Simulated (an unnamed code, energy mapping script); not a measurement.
# EuFe2P2: exchange couplings from total energies, part 2 of 2

How strongly do the moments of EuFe2P2 couple under PBE+U (1.5 eV)? The plan is to run several orders and fit a Heisenberg model.

PBE with U = 1.5 eV on Eu f, ortho-atomic projectors; plane waves, U on orthogonalised atomic orbitals unless named otherwise, collinear spin, no spin–orbit coupling.

So far. Step 8 (Run 5 (parallel; cell C, 10 atoms)): The run ends ferromagnetic. For each magnetic atom its energy differs from the parallel run of the first cell by 1.52 meV, an error that one common reference would have brought in. Step 9 (Order 6: compensated +−, cell C of 10 atoms): The run ends antiferromagnetic, 9.89 meV a magnetic atom above the parallel order of its cell (energies taken at zero occupation width, not the printed F).

## Step 10: Order 7: parallel, cell D of 15 atoms

Contents of input.yaml:

```yaml
crystal:
  lattice:
    - [3.775972326, -3.775972326, 0.0]
    - [1.887986163, -1.887986163, -5.401146499]
    - [7.551944652, 3.775972326, 0.0]
  atoms:
    - { symbol: Eu, position: [0.0, 0.0, 0.0], spin: 7.0 }
    - { symbol: Eu, position: [0.333333333, 0.0, 0.333333333], spin: 7.0 }
    - { symbol: Eu, position: [0.666666667, 0.0, 0.666666667], spin: 7.0 }
    - { symbol: Fe, position: [0.916666667, 0.5, 0.166666667] }
    - { symbol: Fe, position: [0.25, 0.5, 0.5] }
    - { symbol: Fe, position: [0.583333333, 0.5, 0.833333333] }
    - { symbol: Fe, position: [0.416666667, 0.5, 0.166666667] }
    - { symbol: Fe, position: [0.75, 0.5, 0.5] }
    - { symbol: Fe, position: [0.083333333, 0.5, 0.833333333] }
    - { symbol: P, position: [0.65069117, 0.69861766, 0.0] }
    - { symbol: P, position: [0.984024503, 0.69861766, 0.333333333] }
    - { symbol: P, position: [0.317357837, 0.69861766, 0.666666667] }
    - { symbol: P, position: [0.34930883, 0.30138234, 0.0] }
    - { symbol: P, position: [0.682642163, 0.30138234, 0.333333333] }
    - { symbol: P, position: [0.015975497, 0.30138234, 0.666666667] }
magnetization:
  spin_polarized: true
kpoints:
  mp_grid: { grid: [7, 7, 7] }
hamiltonian:
  xc: pbe
  hubbard:
    sites:
      - { species: Eu, l: f, u_eff: 1.5 }
      - { site: 0, l: f, u_eff: 1.5, starting_ns: [{ spin: up, occupation_matrix: eu1_major }, { spin: down, occupation_matrix: eu1_minor }] }
      - { site: 1, l: f, u_eff: 1.5, starting_ns: [{ spin: up, occupation_matrix: eu1_major }, { spin: down, occupation_matrix: eu1_minor }] }
      - { site: 2, l: f, u_eff: 1.5, starting_ns: [{ spin: up, occupation_matrix: eu1_major }, { spin: down, occupation_matrix: eu1_minor }] }
    projectors: ortho-atomic
    occupation_matrices:
      eu1_major:
        matrix:
          - [0.983, 0.0, 0.0, 0.0, 0.0, 0.0, 0.0]
          - [0.0, 0.964, 0.0, 0.0, 0.0, -0.01, 0.0]
          - [0.0, 0.0, 0.964, 0.0, 0.0, 0.0, 0.01]
          - [0.0, 0.0, 0.0, 0.954, 0.0, 0.0, 0.0]
          - [0.0, 0.0, 0.0, 0.0, 0.939, 0.0, 0.0]
          - [0.0, -0.01, 0.0, 0.0, 0.0, 0.976, 0.0]
          - [0.0, 0.0, 0.01, 0.0, 0.0, 0.0, 0.976]
      eu1_minor:
        matrix:
          - [0.004, 0.0, 0.0, 0.0, 0.0, 0.0, 0.0]
          - [0.0, 0.004, 0.0, 0.0, 0.0, 0.001, 0.0]
          - [0.0, 0.0, 0.004, 0.0, 0.0, 0.0, -0.001]
          - [0.0, 0.0, 0.0, 0.004, 0.0, 0.0, 0.0]
          - [0.0, 0.0, 0.0, 0.0, 0.006, 0.0, 0.0]
          - [0.0, 0.001, 0.0, 0.0, 0.0, 0.003, 0.0]
          - [0.0, 0.0, -0.001, 0.0, 0.0, 0.0, 0.003]
scf:
  occupations: { method: fermi_dirac, width: 0.1 }
output:
  eigenvalues: true
```

Run with:

```console
> dft run input.yaml --threads 4 --pin off --max-ram 8192MiB --backend cpu --events-out ev --progress --plain --runs-dir out
```

The job ended after 95 s (4 threads of Arm Neoverse V2, shared host; peak memory 3.1 GiB).

The run ends ferromagnetic. For each magnetic atom its energy differs from the parallel run of the first cell by 0.39 meV, an error that one common reference would have brought in.

## Step 11: Order 8: uncompensated ++−, cell D of 15 atoms

This order reverses 2.67 of the 4 neighbours at 3.78 Å, 1.33 of the 4 neighbours at 5.34 Å and 2.67 of the 8 neighbours at 6.03 Å, counted for an average magnetic atom.

Changes to input.yaml since step 10:

```diff
@@ -8,3 +8,3 @@
     - { symbol: Eu, position: [0.333333333, 0.0, 0.333333333], spin: 7.0 }
-    - { symbol: Eu, position: [0.666666667, 0.0, 0.666666667], spin: 7.0 }
+    - { symbol: Eu, position: [0.666666667, 0.0, 0.666666667], spin: -7.0 }
     - { symbol: Fe, position: [0.916666667, 0.5, 0.166666667] }
@@ -32,3 +32,3 @@
       - { site: 1, l: f, u_eff: 1.5, starting_ns: [{ spin: up, occupation_matrix: eu1_major }, { spin: down, occupation_matrix: eu1_minor }] }
-      - { site: 2, l: f, u_eff: 1.5, starting_ns: [{ spin: up, occupation_matrix: eu1_major }, { spin: down, occupation_matrix: eu1_minor }] }
+      - { site: 2, l: f, u_eff: 1.5, starting_ns: [{ spin: up, occupation_matrix: eu1_minor }, { spin: down, occupation_matrix: eu1_major }] }
     projectors: ortho-atomic
```

Elapsed: 2 min, on 4 threads; peak memory 3.1 GiB; 8 min of CPU time.

The run ends ferrimagnetic, 15.16 meV a magnetic atom above the parallel order of its cell (energies taken at zero occupation width, not the printed F).

## Step 12: The fit

Each energy difference is a sum of couplings weighted by the pairs that the order reverses. A few near shells are fitted to the differences by least squares. Energies are those extrapolated to zero occupation width, not the free energies F.

The orders side by side; each is measured from the parallel order in the same cell and on the same mesh:

```tsv
order	atoms	energy (meV a magnetic atom)	moments (μB)	moments kept as typed	opposed neighbours at 3.78, 5.34, 6.03 Å
parallel in cell A	10	0.00	6.74	yes	0, 0, 0
compensated +− in cell A	10	17.88	6.72	yes	2, 4, 4
parallel in cell B	10	0.00	6.74	yes	0, 0, 0
compensated +− in cell B	10	17.45	6.71	yes	4, 0, 4
parallel in cell C	10	0.00	6.74	yes	0, 0, 0
compensated +− in cell C	10	9.89	6.72	yes	0, 0, 8
parallel in cell D	15	0.00	6.74	yes	0, 0, 0
uncompensated ++− in cell D	15	15.16	6.71 to 6.72	yes	2.67, 1.33, 2.67
```

Couplings from the energies, with E = −Σ J e·e over ordered pairs:

```tsv
pair	distance (Å)	neighbours	J (meV)
Eu–Eu	3.78	4	1.63
Eu–Eu	5.34	4	0.848
Eu–Eu	6.03	8	0.613
```

Adding the shell at 7.55 Å gives 1.6, 0.84, 0.62 and 0.24 meV and a mean-field temperature of 120 K, an exact solve that tests nothing.

In mean field these couplings order at 115 K, at q = 0 (the pattern repeats with the chemical cell).

## Step 13: Ordering temperature by Monte Carlo

Mean field ignores fluctuations and overstates the ordering temperature, so the model is also sampled. The heat capacity peaks where order sets in.

Classical unit spins with these couplings on 10×10×10 copies of a cell that holds the lowest order (1000 spins), heat-bath sweeps, cooled from random directions, 964 sweeps to settle and 2893 measured at each temperature, averaged over 4 runs.

```tsv
T (K)	order along the lowest pattern	net moment	heat capacity (k_B a spin)
13.7	0.95	0.95	1.02
23.5	0.91	0.91	1.09
38.2	0.85	0.85	1.19
47.9	0.80	0.80	1.30
57.7	0.74	0.74	1.37
72.3	0.63	0.63	1.73
82.1	0.52	0.52	1.97
87.0	0.44	0.44	2.25
91.8	0.33	0.33	2.40
102	0.14	0.14	0.84
116	0.08	0.08	0.35
126	0.07	0.07	0.27
```

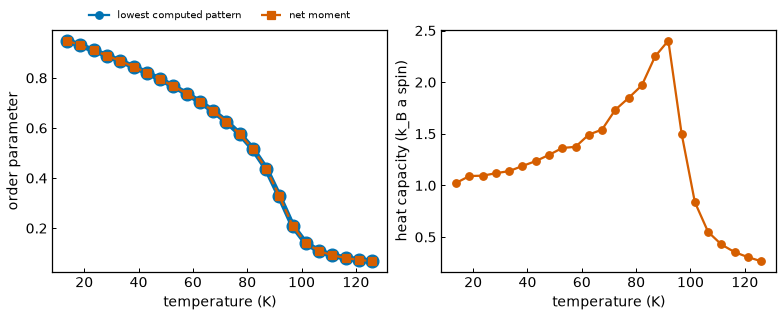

Order parameter and heat capacity against temperature.

The smoothed heat capacity peaks at 88.1 K.

## Step 14: Outcome

| Property | Result |
| --- | --- |
| lowest order tried | parallel |
| largest fitted value, Eu–Eu at 3.78 Å | 1.63 meV |
| ordering temperature, mean field | 115 K |
| heat-capacity peak, Monte Carlo | 88.1 K |

What this shows: Of the orders tried, EuFe2P2 prefers parallel moments under PBE+U (1.5 eV), and the heat capacity of the fitted model peaks near 88 K (Monte Carlo, classical spins). The largest fitted coupling is the Eu–Eu pair at 3.78 Å, ferromagnetic at 1.6 meV. The orders also reverse pairs at 7.55 Å, which are not fitted, so the fitted values hold their part too. With 4 differences for 3 couplings the fit misses by 0.95 meV at most, which is not small: farther shells, terms beyond the Heisenberg form or the mesh can cause that. In the fitted orders moments change by up to 0.52 % against the parallel run of the same cell, so their size stays put. Every order is gapless on its mesh at this level. In a metal exchange reaches farther, and a short model of fixed moments is less apt. Monte Carlo puts the peak at 0.77 of the mean-field temperature, since mean field leaves out fluctuations. In tests on simple cubic and body-centred models such peaks lay 5 to 6 % under the bulk value.

Calculation against experiment:

| quantity | measured | PBE+U (1.5 eV), Monte Carlo |
| --- | --- | --- |
| ordering temperature (spin model) (K) | 29 | 88.1 (+203.8 %) |

Measured values from arxiv:1005.0516 (2010).

Verdict: The ordering temperature is off by +203.8 %: a clear miss. No cell relaxation is part of this session.

[Logs and program files are shortened in this print: banners, set-up blocks, solver, clock and traceback lines can be left out without a mark of their own.]

[Logs are printed without paths, hosts, clocks, repeated set-up lines and the standing remarks that a program may print on its own settings, such as how far it seeks lower states.]

[Hosts, paths, dates, database ids (printed as entryN), source tags and the programs' standing remarks are cut or masked in the printed files.]

[Where a cell is said to come from a database of computed structures, the database is the Materials Project.]
